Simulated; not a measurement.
# YMgAl: single-point calculation

- system: YMgAl (9 atoms in the cell)
- method: DFT LDA, scalar-relativistic, plane waves, PAW, no spin polarisation

The structure derives from a Materials Project entry. Figures and captions count atoms from 1; the log counts them from 0 in places.

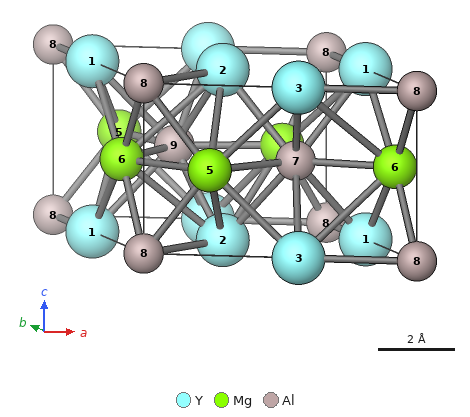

The input geometry (ball-and-stick view of the cell of the calculation, seen slightly off an axis; atoms are numbered from 1 in the order of the input).

### Input
```yaml
crystal:
  lattice:
    - [7.3572712896, 0.0, 0.0]
    - [-3.6786356448, 6.3715838394, 0.0]
    - [0.0, 0.0, 4.55025859]
  atoms:
    - { symbol: "Y", position: [0.0, 0.56708074, 0.0] }
    - { symbol: "Y", position: [0.43291926, 0.43291926, 0.0] }
    - { symbol: "Y", position: [0.56708074, 0.0, 0.0] }
    - { symbol: Mg, position: [0.7581923, 0.7581923, 0.5] }
    - { symbol: Mg, position: [0.2418077, 0.0, 0.5] }
    - { symbol: Mg, position: [0.0, 0.2418077, 0.5] }
    - { symbol: Al, position: [0.66666667, 0.33333333, 0.5] }
    - { symbol: Al, position: [0.0, 0.0, 0.0] }
    - { symbol: Al, position: [0.33333333, 0.66666667, 0.5] }
basis:
  ecutwfc: 420
  fft_grid_basis: typed
kpoints:
  mp_grid: { grid: [6, 6, 8] }
hamiltonian:
  xc: lda
  pseudopotentials: { kind: paw }
scf:
  occupations: { method: gaussian, width: 0.05 }
output:
  forces: true
  stress: true
  eigenvalues: true
  bader: true
  write_density: true
  volumetric_format: npy
  elf: true
```

Command:
```bash
dft run input.yaml --threads 2 --pin off --max-ram 4096MiB --backend cpu --events-out ev --progress --plain --runs-dir out
```

### The program's output
```
Engine: dft, aarch64-unknown-linux-gnu
Pseudopotentials: kind: paw
Pseudopotential: Y, paw, valence charge 11, recommended cutoff 420 eV (normal), Y.paw
Pseudopotential: Mg, paw, valence charge 10, recommended cutoff 420 eV (normal), Mg.paw
Pseudopotential: Al, paw, valence charge 3, recommended cutoff 420 eV (normal), Al.paw
Functional definition: SPW92
  exchange = slater_x
  correlation = pw_c
Crystal: 9 atoms, lattice volume = 213.305 Å³
Basis set: ecut = 420 eV, 4203 PW (Γ)
Bands: 45, of which v1, the nominal top of the filled ones, is band 36 counted from 1 (35 counted from 0)
Symmetry: 12 space group operations
Space group: P-62m (ITA 189), of the structure as read, at distance tolerance 6.0e-5 Å
k-points: 35 of 288 (time reversal used)
Non-local potential: Y, projectors of the file, l = 0: 3, l = 1: 2, l = 2: 2, l = 3: 1
Non-local potential: Mg, projectors of the file, l = 0: 3, l = 1: 2, l = 2: 1
Non-local potential: Al, projectors of the file, l = 0: 2, l = 1: 2, l = 2: 1
PAW form: soft (Blöchl's): semilocal exchange-correlation on the pseudo side does not see the compensation charge
PAW frozen core: Y, regenerated for the run's functional, and the local potential with it (the file was generated under x = pbe(κ = 0.804, μ = 0.2195149727645171), c = pbe(β = 0.06672455060314922))
PAW frozen core: Mg, regenerated for the run's functional, and the local potential with it (the file was generated under x = pbe(κ = 0.804, μ = 0.2195149727645171), c = pbe(β = 0.06672455060314922))
PAW frozen core: Al, regenerated for the run's functional, and the local potential with it (the file was generated under x = pbe(κ = 0.804, μ = 0.2195149727645171), c = pbe(β = 0.06672455060314922))
PAW one-centre angular grid: Y, 590 points (default); XC on 64 Gauss nodes
PAW one-centre angular grid: Mg, 110 points (default); XC on 64 Gauss nodes
PAW one-centre angular grid: Al, 110 points (default); XC on 64 Gauss nodes
Initial density: superposition of atomic densities (neutral atoms: chi_scale 0, normalization atom), corrected by the library's trained network
Initial wavefunctions: pseudopotential atomic-orbital guess
Functional: x = slater, c = lda
SCF iter   1: F=—  HF=-18483.015701 eV  |F-HF|=—  |Δ(HF+E_count)|=         —  Δρ=5.26e-3  dr2=3.13e-2  ethr=1.77e-3  ⟨swp⟩=7.7  Hψ=6514  notcnv=0
preconditioner: auto → Kerker (q_TF=auto, 2.277 Å⁻¹)  [metal: Δε(μ)=0.043 eV  Ē_g=4.088 eV  σ=0.050 eV  W_gap=0.41  n_scr=44 (ndim 8)  ℏωp=12.5 eV  f_vac=0.000  D(μ)=2.14/eV (n_scr^D=6)]
SCF iter   2: F=—  HF=-18483.004700 eV  |F-HF|=—  |Δ(HF+E_count)|=   1.10e-2  Δρ=2.43e-3  dr2=6.39e-3  ethr=4.35e-5  ⟨swp⟩=2.0  Hψ=3178  notcnv=0  defer=21
SCF iter   3: F=—  HF=-18483.003428 eV  |F-HF|=—  |Δ(HF+E_count)|=   1.27e-3  Δρ=7.07e-4  dr2=9.90e-4  ethr=8.88e-6  ⟨swp⟩=2.1  Hψ=2081  notcnv=0  defer=21
SCF iter   4: F=—  HF=-18483.003324 eV  |F-HF|=—  |Δ(HF+E_count)|=   1.04e-4  Δρ=1.30e-4  dr2=5.15e-5  ethr=1.38e-6  ⟨swp⟩=2.3  Hψ=2129  notcnv=0  defer=21
SCF iter   5: F=—  HF=-18483.003324 eV  |F-HF|=—  |Δ(HF+E_count)|=   1.07e-7  Δρ=2.89e-5  dr2=2.29e-6  ethr=7.15e-8  ⟨swp⟩=2.1  Hψ=1931  notcnv=0  defer=21
SCF iter   6: F=—  HF=-18483.003323 eV  |F-HF|=—  |Δ(HF+E_count)|=   7.28e-7  Δρ=6.96e-6  dr2=1.73e-7  ethr=3.18e-9  ⟨swp⟩=2.0  Hψ=2582  notcnv=0  defer=21
SCF iter   7: F=-18483.003323 eV  HF=-18483.003323 eV  |F-HF|=4.34e-9  |Δ(HF+E_count)|=   3.48e-8  Δρ=1.39e-6  dr2=7.84e-9  ethr=1.39e-10  ⟨swp⟩=9.4  Hψ=6117  notcnv=0
SCF 1 converged in 7 iterations: F = -18483.003323 eV  dr2 = 7.84e-9
  greatest PAW one-centre occupation: 1.000 electrons in one spin orbital (limit 2), on the Mg atom at site 3 (counted from 0), in its partial waves of l = 1
```

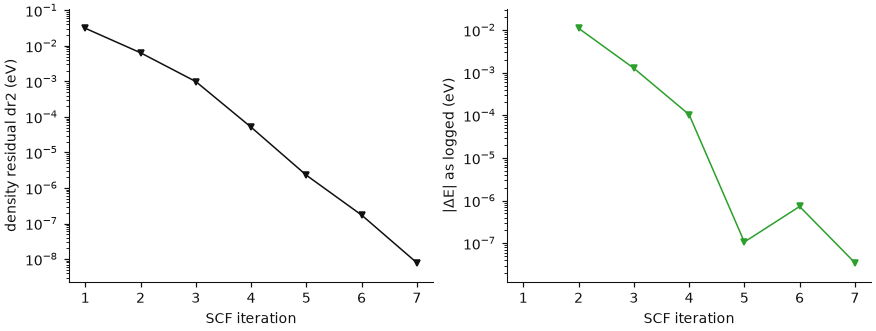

Convergence of the self-consistent field: density residual dr2 and size of the energy change against the SCF iteration. The residual falls at every step.

```
SCF converged after 7 iterations
Free energy (F): -18483.003323 eV
Harris-Foulkes:  -18483.003323 eV  (|F-HF|=4.34e-9)
Internal energy: -18483.000655 eV  (E = F + TS)
E sigma→0 (E₀):  -18483.001989 eV
Entropy (-TS):   -0.002668 eV (-0.296 meV/atom)
Fermi energy:    7.500425 eV
--- Per-component energies (eV) ---
  E_band       = -1391.243283
  E_kinetic    = 1205.195461
  E_local      = -7002.688875  (includes V_loc(G=0)·N_el)
  E_nonlocal   = 484.333957
  E_hartree    = 2489.183360
  E_xc         = -715.501021
  E_vxc        = -790.556463  (∫ρ·V_xc dr)
  E_paw        = -10316.023530  (= ΣΔE_a)
  E_vpaw       = -265.895247  (= ΣTr[D̂ρ^β])
  E_aug_tail   = -0.000006  (compensation charges beyond the density's cutoff)
  E_ewald      = -4629.107346
  E_core_change = 1.607345  (= ΣΔE_core)
  E_smearing   = -0.002668  (= −TS)
  E_closure    = 0.000000  (closes the sum)
  Σ components = -18483.003323   (vs F -18483.003323, Δ=0.00e0)
--- Forces (eV/Å), atoms counted from 1 ---
  atom   1  Y      0.00356575    -0.00617606     0.00000000
  atom   2  Y      0.00356575     0.00617606     0.00000000
  atom   3  Y     -0.00713150     0.00000000     0.00000000
  atom   4  Mg    -0.00613395    -0.01062432     0.00000000
  atom   5  Mg     0.01226790     0.00000000     0.00000000
  atom   6  Mg    -0.00613395     0.01062432     0.00000000
  atom   7  Al     0.00000000     0.00000000     0.00000000
  atom   8  Al     0.00000000     0.00000000     0.00000000
  atom   9  Al     0.00000000    -0.00000000     0.00000000
  max |Σ_I F_I| component: 4.05e-17 eV/Å
--- Stress (GPa, compression-positive) ---
       -3.166363       0.000000       0.000000
        0.000000      -3.166363       0.000000
        0.000000       0.000000      -3.464565
  P = ⅓ Tr σ = -3.2658 GPa (-32.658 kbar)
--- Band table (eV; the first three rows and the last of 35) ---
  k-point 0: bands = ["-67.2347", "-67.2333", "-67.2333", "-35.0871", "-35.0702", "-35.0702", "-34.6760", "-34.6628", "-34.6628", "-34.6623", "-34.6604", "-34.6604", "-34.6527", "-34.6527", "-34.6490", "-15.2275", "-15.2275", "-15.1941", "-15.1369", "-15.1213", "-15.0892", "-15.0892", "-14.9708", "-14.9708", "0.2562", "2.3105", "3.4008", "4.4289", "4.4289", "4.8447", "4.8447", "6.7033", "6.7653", "7.1576", "7.9925", "7.9925", "8.0160", "8.0160", "8.2372", "8.2372", "8.4412", "8.4798", "10.4032", "10.4032", "10.4437"]
  k-point 1: bands = ["-67.2347", "-67.2333", "-67.2333", "-35.0870", "-35.0700", "-35.0700", "-34.6760", "-34.6629", "-34.6629", "-34.6623", "-34.6604", "-34.6604", "-34.6527", "-34.6527", "-34.6490", "-15.2269", "-15.2269", "-15.1932", "-15.1366", "-15.1267", "-15.0935", "-15.0935", "-14.9705", "-14.9705", "0.3797", "2.3959", "3.3329", "4.5012", "4.5012", "4.9569", "4.9569", "5.8630", "6.7571", "7.1899", "7.4810", "7.4810", "8.1148", "8.1148", "8.3341", "8.5449", "8.5449", "9.0003", "10.0783", "10.0783", "10.7416"]
  k-point 2: bands = ["-67.2346", "-67.2333", "-67.2333", "-35.0868", "-35.0696", "-35.0696", "-34.6760", "-34.6630", "-34.6630", "-34.6621", "-34.6605", "-34.6605", "-34.6527", "-34.6527", "-34.6490", "-15.2256", "-15.2256", "-15.1910", "-15.1397", "-15.1355", "-15.1038", "-15.1038", "-14.9697", "-14.9697", "0.7402", "2.5996", "3.1803", "4.6521", "4.6521", "4.7893", "5.3242", "5.3242", "6.3360", "6.8760", "6.9415", "6.9415", "8.0921", "8.0921", "8.8261", "8.8261", "8.8674", "9.4468", "9.5947", "9.5947", "10.5403"]
  k-point 34: bands = ["-67.2346", "-67.2333", "-67.2333", "-35.0778", "-35.0778", "-35.0692", "-34.6761", "-34.6632", "-34.6632", "-34.6624", "-34.6603", "-34.6603", "-34.6527", "-34.6527", "-34.6489", "-15.2101", "-15.1903", "-15.1903", "-15.1378", "-15.1378", "-15.1187", "-15.0674", "-15.0674", "-14.9848", "2.5209", "2.5286", "2.5286", "2.9735", "4.8097", "4.8097", "5.7352", "5.7352", "6.2740", "6.4871", "6.4871", "7.4755", "8.3091", "8.3478", "8.3478", "8.5192", "9.0054", "9.0054", "9.2725", "10.2317", "10.2317"]
--- Bader charges: 9 sites ---
  site symbol  charge [e]  shift [e]
     0      Y      1.1867     0.0000
     1      Y      1.1867     0.0000
     2      Y      1.1867     0.0000
     3     Mg      1.1054     0.0000
     4     Mg      1.1054     0.0000
     5     Mg      1.1054     0.0000
     6     Al     -2.1682     0.0000
     7     Al     -2.5398     0.0000
     8     Al     -2.1683     0.0000
  estimated error of the sums over rays = 7.2e-4 e
```

### Summary

```csv
quantity,value
outcome,converged
space group (tolerance 0.01 Å),P-62m (189)
electrons treated,72
free energy,−18483.0033 eV
Fermi energy,7.500 eV
gap on the k-point mesh,none (metallic)
pressure,−3.27 GPa
largest force (length of the vector),0.012 eV/Å
hardware,"2 threads of Arm Neoverse N1, 98 GiB of memory available, shared host"
wall time,79 s (CPU time 2.6 min)
peak memory,0.55 GiB
```
